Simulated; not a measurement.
# Defect states of C on the B site plus C on the P site in BP

Aim: see whether C on the B site plus C on the P site in BP puts levels into the gap, and how many-body corrections move them.

Main program and level: unnamed code; LDA, HSE06 and G0W0 in a supercell, plane waves, PAW.

### 1. Set-up

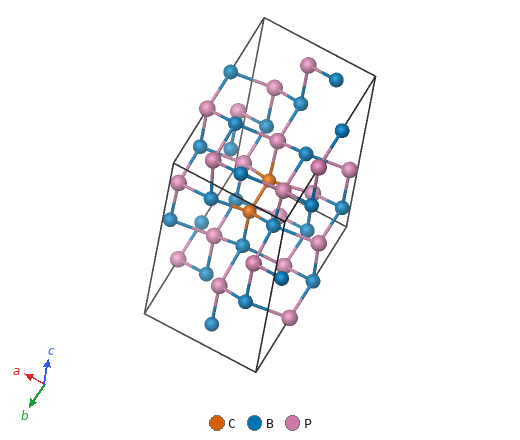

The starting structure, seen from a free direction (carbon orange, boron blue, phosphorus pink). Some periodic images of atoms are drawn too.

The cell holds 32 atoms: 2 C, 15 B and 15 P. Cell: a = 7.860 Å, b = 7.860 Å, c = 7.860 Å, α = 109.5°, β = 109.5°, γ = 109.5°. It derives from BP. Nearest the centre at fractional (0.000, 0.125, 0.000): C1 at 0.78 Å, C17 at 0.91 Å, B5 at 2.23 Å, B2 at 2.23 Å, B16 at 2.23 Å, P20 at 2.39 Å, P22 at 2.39 Å, P29 at 2.39 Å.

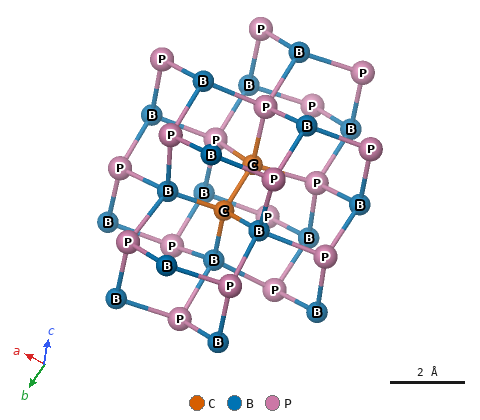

The atoms within 5 Å of the centre.

The structure was relaxed with LDA (ions only). The runs that relaxed it are not among those shown.

### 2. The perfect supercell: LDA

This step: DFT, LDA, plane waves, PAW; PAW set soft_1.

Input file input.yaml:

```yaml
crystal:
  lattice:
    - [-4.538, 4.538, -4.538]
    - [4.538, 4.538, 4.538]
    - [4.538, -4.538, -4.538]
  atoms:
    - { symbol: B, position: [0.0, 0.0, 0.0] }
    - { symbol: B, position: [0.25, 0.5, 0.25] }
    - { symbol: B, position: [0.5, 0.0, 0.5] }
    - { symbol: B, position: [0.75, 0.5, 0.75] }
    - { symbol: B, position: [0.75, 0.25, 0.0] }
    - { symbol: B, position: [0.0, 0.75, 0.25] }
    - { symbol: B, position: [0.25, 0.25, 0.5] }
    - { symbol: B, position: [0.5, 0.75, 0.75] }
    - { symbol: B, position: [0.5, 0.5, 0.0] }
    - { symbol: B, position: [0.75, 0.0, 0.25] }
    - { symbol: B, position: [0.0, 0.5, 0.5] }
    - { symbol: B, position: [0.25, 0.0, 0.75] }
    - { symbol: B, position: [0.25, 0.75, 0.0] }
    - { symbol: B, position: [0.5, 0.25, 0.25] }
    - { symbol: B, position: [0.75, 0.75, 0.5] }
    - { symbol: B, position: [0.0, 0.25, 0.75] }
    - { symbol: P, position: [0.0, 0.25, 0.0] }
    - { symbol: P, position: [0.25, 0.75, 0.25] }
    - { symbol: P, position: [0.5, 0.25, 0.5] }
    - { symbol: P, position: [0.75, 0.75, 0.75] }
    - { symbol: P, position: [0.75, 0.5, 0.0] }
    - { symbol: P, position: [0.0, 0.0, 0.25] }
    - { symbol: P, position: [0.25, 0.5, 0.5] }
    - { symbol: P, position: [0.5, 0.0, 0.75] }
    - { symbol: P, position: [0.5, 0.75, 0.0] }
    - { symbol: P, position: [0.75, 0.25, 0.25] }
    - { symbol: P, position: [0.0, 0.75, 0.5] }
    - { symbol: P, position: [0.25, 0.25, 0.75] }
    - { symbol: P, position: [0.25, 0.0, 0.0] }
    - { symbol: P, position: [0.5, 0.5, 0.25] }
    - { symbol: P, position: [0.75, 0.0, 0.5] }
    - { symbol: P, position: [0.0, 0.5, 0.75] }
kpoints:
  mp_grid: { grid: [2, 2, 2] }
hamiltonian:
  xc: lda
  pseudopotentials: { kind: paw, paw: { folder: soft_1 }, xc_functional: pbe }
scf:
  occupations: { method: fixed }
  n_extra_bands: 11
output:
  eigenvalues: true
```

Command:

```console
$ dft run input.yaml --threads 4 --pin off --max-ram 17510MiB --backend cpu --events-out ev --progress --plain --runs-dir out
```

Numbers of over 12 decimals in the logs are rounded to 6 here.

What it wrote:

```text
scf.n_extra_bands = 11 over 64 filled bands (N_el = 128.0): the run solves 75 bands
Engine: dft, aarch64-unknown-linux-gnu
Pseudopotentials: kind: paw
Pseudopotential: B, paw, valence charge 3, recommended cutoff 420 eV (normal), soft_1/B.paw
Pseudopotential: P, paw, valence charge 5, recommended cutoff 420 eV (normal), soft_1/P.paw
Functional definition: SPW92
  exchange = slater_x
  correlation = pw_c
[...]
E_core_change = 2.610974  (= ΣΔE_core)
  E_smearing   = -0.000000  (= −TS)
  E_closure    = 0.000000  (closes the sum)
  Σ components = -14025.928147   (vs F -14025.928147, Δ=0.00e0)
--- Band table (eV) ---
  k-point 0: bands = [... 60 lower, 7.1099, 9.0366, 9.0366, 9.0366, 10.3366, 10.3366, 10.3366, 10.5813, ... 7 higher]
  k-point 1: bands = [... 60 lower, 6.7516, 6.7516, 8.6007, 8.6007, 11.1145, 11.1145, 11.9137, 11.9137, ... 7 higher]
  k-point 2: bands = [... 60 lower, 7.2883, 7.2883, 7.2883, 7.2883, 10.7961, 10.7961, 10.7961, 10.7961, ... 7 higher]
[key lines of the parts left out:]
SCF converged after 7 iterations
Free energy (F): -14025.928147 eV
Fermi energy:    9.036637 eV
```

Run time: 1.8 s. Hardware: 4 threads of Arm Neoverse V1, shared host; peak memory 0.71 GiB.

Numbers from this step:

```yaml
gap: 1.300 eV
valence_top_at: k = Γ
conduction_bottom_at: k = Γ
least_direct_gap: 1.300 eV
```

In a supercell the zone is folded, so edges from different points of the primitive zone can meet at one k.

### 3. The perfect supercell: G0W0

G0W0 replaces the xc potential by the self-energy, built once from these orbitals. Only a window of levels is corrected, while the sums run over the empty bands that the input names. This step takes PAW set soft_1 files.

This step: G0W0 on LDA, plane waves, PAW; PAW set soft_1.

input.yaml, as its differences from that of step 2:

```diff
@@ -45,4 +45,6 @@
   occupations: { method: fixed }
-  n_extra_bands: 11
-output:
-  eigenvalues: true
+gw:
+  n_empty_bands: 394
+  ecut_chi: 85.0
+  qp_bands: [v5, c5]
+  screening: { model: contour_deformation }
```

What it wrote:

```text
[...]
Crystal: 32 atoms, lattice volume = 373.812 Å³
Basis set: ecut = 420 eV, 7395 PW (Γ)
Bands: 96, of which v1, the nominal top of the filled ones, is band 64 counted from 1 (63 counted from 0)
Symmetry: 384 space group operations
[...]
k-points: 3 of 8
[...]
0    67     10.3366    -7.2943    -3.9204   -11.8854  0.8020    11.0107    11.0073  root
[...]
2    66     10.7961    -8.0165    -3.8888   -12.7122  0.7994    11.6080    11.6030  root
     2    67     10.7961    -8.0165    -3.8888   -12.7122  0.7994    11.6080    11.6030  root
     2    68     10.7961    -8.0165    -3.8888   -12.7122  0.7994    11.6080    11.6030  root
     2    69     10.7961    -8.0165    -3.8888   -12.7122  0.7994    11.6080    11.6030  root
[key lines of the parts left out:]
SCF converged after 7 iterations
Free energy (F): -14025.928147 eV
Fermi energy:    9.036625 eV
```

Wall time 84 s (4 threads); peak memory 2.5 GiB.

Numbers from this step:

- bands summed: 458
- RPA ε∞ on this mesh (eigenvalues): 9.473, 9.473, 9.473
- plane waves in the screening matrix: 675
- G0W0 gap on the mesh: 1.817 eV
- k of the valence top: 0, 0, 0
- k of the conduction bottom: 0, 0, 0
- starting gap on the mesh: 1.300 eV
- least direct G0W0 gap on the computed points: 1.817 eV

The gap on the mesh goes from 1.30 eV to 1.82 eV, a correction of +0.52 eV. Between the two edge states, bare exchange in place of the xc potential would open the gap by 6.06 eV, and correlation takes back 5.55 eV.

### 4. The perfect supercell: HSE06

The screened hybrid is the usual rung above semilocal functionals: a quarter of exact exchange, cut off beyond a few ångström.

This step: DFT, HSE06, plane waves, PAW; PAW set soft_1.

input.yaml, as its differences from that of step 3:

```diff
@@ -41,10 +41,8 @@
 hamiltonian:
-  xc: lda
-  pseudopotentials: { kind: paw, paw: { folder: soft_1 }, xc_functional: pbe }
+  xc: hse06
+  pseudopotentials: { kind: paw, paw: { folder: soft_1 } }
 scf:
   occupations: { method: fixed }
-gw:
-  n_empty_bands: 394
-  ecut_chi: 85.0
-  qp_bands: [v5, c5]
-  screening: { model: contour_deformation }
+  n_extra_bands: 7
+output:
+  eigenvalues: true
```

What it wrote:

```text
[...]
davidson cushion auto → on  (no smearing: the cushion is to keep the highest requested band from converging to the state above it; pin scf.eigensolver.cushion to override)
Crystal: 32 atoms, lattice volume = 373.812 Å³
Basis set: ecut = 420 eV, 7395 PW (Γ)
Bands: 71, of which v1, the nominal top of the filled ones, is band 64 counted from 1 (63 counted from 0)
Symmetry: 384 space group operations
[...]
k-points: 3 of 8
[...]
Free energy (F): -14610.087008 eV
Frozen-core exchange: fock
[...]
Internal energy: -14610.087008 eV  (E = F + TS)
E sigma→0 (E₀):  -14610.087008 eV
Fermi energy:    8.825908 eV
[...]
--- Band table (eV) ---
  k-point 0: bands = [... 60 lower, 6.7120, 8.8259, 8.8259, 8.8259, 10.8915, 10.8915, 10.8915, 11.2355, ... 3 higher]
  k-point 1: bands = [... 60 lower, 6.3836, 6.3836, 8.3457, 8.3457, 11.7617, 11.7617, 12.6093, 12.6093, ... 3 higher]
  k-point 2: bands = [... 60 lower, 6.8976, 6.8976, 6.8976, 6.8976, 11.4251, 11.4251, 11.4251, 11.4251, ... 3 higher]
```

The job ended after 28 s (4 threads; peak memory 2.5 GiB; 1.7 min of CPU time).

This step gave:

```
gap                  : 2.066 eV
valence top at       : k = Γ
conduction bottom at : k = Γ
least direct gap     : 2.066 eV
```

The gap stands +0.77 eV against LDA.

### 5. Is the closed shell lowest? The triplet at this geometry

This step: DFT, LDA, plane waves, PAW; PAW set soft_1.

Input file input.yaml:

```yaml
crystal:
  lattice:
    - [-4.538, 4.538, -4.538]
    - [4.538, 4.538, 4.538]
    - [4.538, -4.538, -4.538]
  atoms:
    - { symbol: C, position: [0.0, 0.0260154203, 0.0] }
    - { symbol: B, position: [0.2193198055, 0.4658448671, 0.2193198055] }
    - { symbol: B, position: [0.4981012663, -0.0039897023, 0.4981012663] }
    - { symbol: B, position: [0.7552803435, 0.5072472269, 0.7552803435] }
    - { symbol: B, position: [0.7806801945, 0.2465250615, 0.0] }
    - { symbol: B, position: [0.0, 0.7519668834, 0.2447196565] }
    - { symbol: B, position: [0.2481844106, 0.2508451974, 0.499197382] }
    - { symbol: B, position: [0.500802618, 0.7516478155, 0.7489870287] }
    - { symbol: B, position: [0.5018987337, 0.4979090314, 0.0] }
    - { symbol: B, position: [0.7518155894, 0.0026607868, 0.2510129713] }
    - { symbol: B, position: [0.0, 0.4979090314, 0.5018987337] }
    - { symbol: B, position: [0.2510129713, 0.0026607868, 0.7518155894] }
    - { symbol: B, position: [0.2447196565, 0.7519668834, 0.0] }
    - { symbol: B, position: [0.499197382, 0.2508451974, 0.2481844106] }
    - { symbol: B, position: [0.7489870287, 0.7516478155, 0.500802618] }
    - { symbol: B, position: [0.0, 0.2465250615, 0.7806801945] }
    - { symbol: C, position: [0.0, 0.2405211545, 0.0] }
    - { symbol: P, position: [0.2446290735, 0.7406656044, 0.2446290735] }
    - { symbol: P, position: [0.5007561059, 0.2519070226, 0.5007561059] }
    - { symbol: P, position: [0.7574079174, 0.7628724871, 0.7574079174] }
    - { symbol: P, position: [0.7553709265, 0.4960365309, 0.0] }
    - { symbol: P, position: [0.0, 0.0054645698, 0.2425920826] }
    - { symbol: P, position: [0.2470699611, 0.4967519772, 0.4929348043] }
    - { symbol: P, position: [0.5070651957, 0.0038171729, 0.7541351568] }
    - { symbol: P, position: [0.4992438941, 0.7511509168, 0.0] }
    - { symbol: P, position: [0.7529300389, 0.2496820161, 0.2458648432] }
    - { symbol: P, position: [0.0, 0.7511509168, 0.4992438941] }
    - { symbol: P, position: [0.2458648432, 0.2496820161, 0.7529300389] }
    - { symbol: P, position: [0.2425920826, 0.0054645698, 0.0] }
    - { symbol: P, position: [0.4929348043, 0.4967519772, 0.2470699611] }
    - { symbol: P, position: [0.7541351568, 0.0038171729, 0.5070651957] }
    - { symbol: P, position: [0.0, 0.4960365309, 0.7553709265] }
kpoints:
  mp_grid: { grid: [2, 2, 2] }
hamiltonian:
  xc: lda
  pseudopotentials: { kind: paw, paw: { folder: soft_1 }, xc_functional: pbe }
scf:
  occupations: { method: fermi_dirac, width: 0.01 }
  n_extra_bands: 14
output:
  eigenvalues: true
magnetization:
  spin_polarized: true
  initial_magnetization: 2.0
  spin_locking: { lock_magnetization: hard }
```

What it wrote:

```text
Warning: the band count 79 (scf.n_extra_bands) hosts the net moment |M| = 2.0000 μB (N_el = 128) but caps the reachable moment at 2·n_bands − N_el = 30.0000 μB, below the 97 bands that the automatic rule leaves for it — a moment growing past the seed, or the majority channel's smearing tail, pins there with fewer empty majority states than that count leaves; raise or omit scf.n_extra_bands unless the cap is intended
[...]
k-point 0 ↑: bands = [... 60 lower, 7.0929, 8.6459, 8.6949, 8.6949, 9.7228, 10.1303, 10.1303, 10.2528, ... 11 higher]
  k-point 1 ↑: bands = [... 60 lower, 6.6803, 6.7481, 8.0926, 8.3677, 10.5542, 10.9209, 11.3703, 11.3803, ... 11 higher]
  k-point 2 ↑: bands = [... 60 lower, 6.6536, 6.6622, 8.1082, 8.3667, 10.5249, 10.8973, 11.2323, 11.4940, ... 11 higher]
  k-point 3 ↓: bands = [... 60 lower, 7.1217, 7.1707, 7.2528, 7.2528, 10.1137, 10.5379, 10.5379, 10.5388, ... 11 higher]
[key lines of the parts left out:]
SCF converged after 10 iterations
Magnetization: 2.0000 μB (65.0000 up, 63.0000 down)
Free energy (F): -13630.388481 eV
Fermi energy:    9.445765 (↑ 10.455041, ↓ 8.436489) eV
```

The job ended after 5.2 s (4 threads; peak memory 0.97 GiB; 20 s of CPU time).

### 6. The defect cell: LDA

input.yaml, as its differences from that of step 5:

```diff
@@ -44,9 +44,17 @@
 scf:
-  occupations: { method: fermi_dirac, width: 0.01 }
-  n_extra_bands: 14
+  occupations: { method: fixed }
+  n_extra_bands: 11
 output:
   eigenvalues: true
-magnetization:
-  spin_polarized: true
-  initial_magnetization: 2.0
-  spin_locking: { lock_magnetization: hard }
+  band_densities:
+    - { bands: [v5, v5] }
+    - { bands: [v4, v4] }
+    - { bands: [v3, v3] }
+    - { bands: [v2, v2] }
+    - { bands: [v1, v1] }
+    - { bands: [c1, c1] }
+    - { bands: [c2, c2] }
+    - { bands: [c3, c3] }
+    - { bands: [c4, c4] }
+    - { bands: [c5, c5] }
+  volumetric_format: npy
```

What it wrote:

```text
[...]
Crystal: 32 atoms, lattice volume = 373.812 Å³
Basis set: ecut = 420 eV, 7395 PW (Γ)
Bands: 75, of which v1, the nominal top of the filled ones, is band 64 counted from 1 (63 counted from 0)
Symmetry: 6 space group operations
[...]
k-points: 4 of 8
[...]
SCF iter   1: F=—  HF=-13644.068348 eV  |F-HF|=—  |Δ(HF+E_count)|=         —  Δρ=8.81e-2  dr2=3.55e1  ethr=3.10e-3  ⟨swp⟩=5.8  Hψ=1273  notcnv=0  defer=31
[...]
SCF iter   9: F=-13631.995280 eV  HF=-13631.995280 eV  |F-HF|=3.33e-10  |Δ(HF+E_count)|=   5.30e-8  Δρ=1.85e-6  dr2=1.30e-8  ethr=7.81e-11  ⟨swp⟩=22.5  Hψ=1864  notcnv=0
SCF 1 converged in 9 iterations: F = -13631.995280 eV  dr2 = 1.30e-8
[...]
SCF converged after 9 iterations
Free energy (F): -13631.995280 eV
[...]
Internal energy: -13631.995280 eV  (E = F + TS)
E sigma→0 (E₀):  -13631.995280 eV
Fermi energy:    8.785219 eV
[...]
--- Band table (eV) ---
  k-point 0: bands = [... 60 lower, 7.1954, 8.7320, 8.7852, 8.7852, 9.7564, 10.1783, 10.1783, 10.2977, ... 7 higher]
  k-point 1: bands = [... 60 lower, 6.7728, 6.8522, 8.1692, 8.4609, 10.5881, 10.9771, 11.4037, 11.4152, ... 7 higher]
  k-point 2: bands = [... 60 lower, 6.7319, 6.7583, 8.1740, 8.4707, 10.5496, 10.9589, 11.2681, 11.5409, ... 7 higher]
  k-point 3: bands = [... 60 lower, 7.1301, 7.1752, 7.2544, 7.2544, 10.0640, 10.5086, 10.5086, 10.5202, ... 7 higher]
--- Band densities, each state counted as filled ---
  window                                       electrons  max residual (eV)  cut levels
  bands: [v5, v5]                               2.000000             1.9e-5           2
  bands: [v4, v4]                               2.000000             1.9e-5           1
  bands: [v3, v3]                               2.000000             3.0e-5           0
  bands: [v2, v2]                               2.000000             3.1e-5           2
  bands: [v1, v1]                               2.000000             3.1e-5           2
  bands: [c1, c1]                               2.000000             2.9e-4           0
  bands: [c2, c2]                               2.000000             3.9e-4           2
  bands: [c3, c3]                               2.000000             3.9e-4           2
  bands: [c4, c4]                               2.000000             2.9e-4           1
  bands: [c5, c5]                               2.000000             8.7e-7           2
```

Run time: 8.2 s. Hardware: 4 threads; peak memory 0.98 GiB.

This step gave:

```
highest filled to lowest empty level : 0.9712 eV
highest filled level at              : k = Γ
lowest empty level at                : k = Γ
least direct gap                     : 0.9712 eV
```

Levels on the run's own zero; densities are means over the k mesh. Frontier bands, by row:

| band | lowest (eV) | highest (eV) | share of its density within 3 A of the centre | share of the cell's volume | participation ratio |
| --- | --- | --- | --- | --- | --- |
| v5 | 6.677 | 7.13 | 0.2361 | 0.3025 | 0.4682 |
| v4 | 6.732 | 7.195 | 0.3089 | 0.3025 | 0.449 |
| v3 | 6.758 | 8.732 | 0.3797 | 0.3025 | 0.3722 |
| v2 | 7.254 | 8.785 | 0.3574 | 0.3025 | 0.4413 |
| v1 | 7.254 | 8.785 | 0.2763 | 0.3025 | 0.4349 |
| c1 | 9.756 | 10.59 | 0.3801 | 0.3025 | 0.4334 |
| c2 | 10.18 | 10.98 | 0.2404 | 0.3025 | 0.8208 |
| c3 | 10.18 | 11.4 | 0.3824 | 0.3025 | 0.4604 |
| c4 | 10.3 | 11.54 | 0.3147 | 0.3025 | 0.5873 |
| c5 | 10.3 | 11.59 | 0.3188 | 0.3025 | 0.7092 |

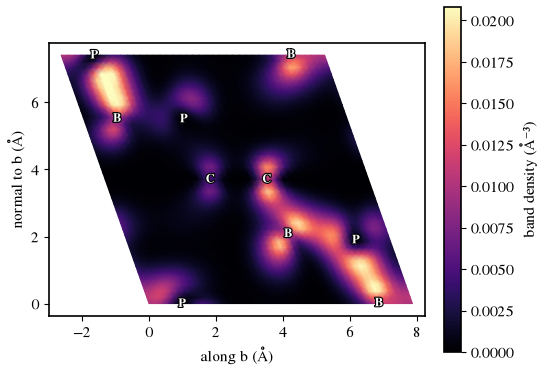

Band density in the bc plane at fractional x = 1.000, through the centre, with atoms of C and B and P within 0.45 Å of it.

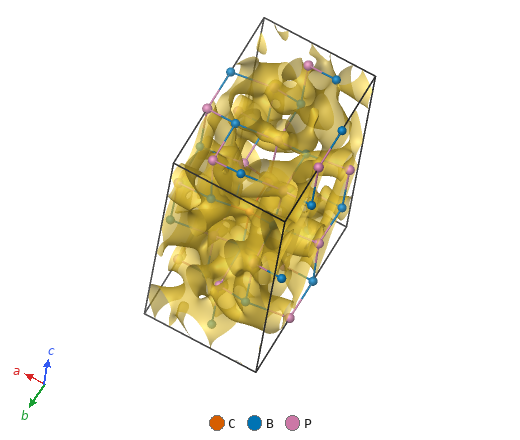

Surface of band density = 0.0065 Å⁻³, which holds about 70 % of the integral of its size.

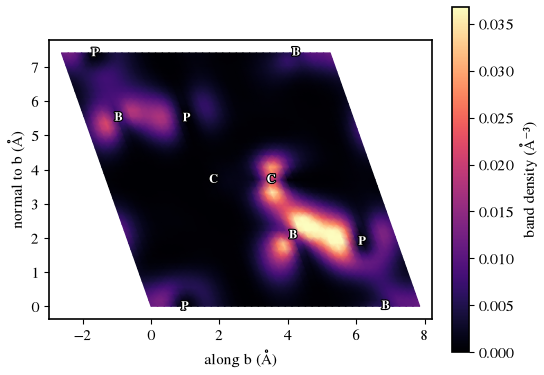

Band density in the bc plane at fractional x = 1.000, through the centre, with atoms of C and B and P within 0.45 Å of it.

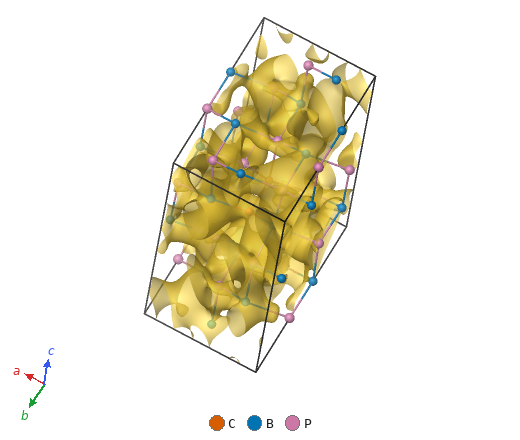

Surface of band density = 0.0062 Å⁻³, which holds about 70 % of the integral of its size.

The triplet lies +1.61 eV from this closed shell.

(Continued in part 2 of 2.)

[Paths, hosts, dates, memory and timing lines, banners, echoed tables and standing remarks are left out of the program output.]

[Logs are printed without paths, hosts, clocks, repeated set-up lines and the standing remarks that a program may print on its own settings, such as how far it seeks lower states.]

[Runs of the session that timed out or met a known fault of the program may be left out.]

[Cells called generated may have been cut or substituted from an entry of the Crystallography Open Database or the Materials Project.]

[Hosts, paths, dates, database ids (printed as entryN), source tags and the programs' standing remarks are cut or masked in the printed files.]
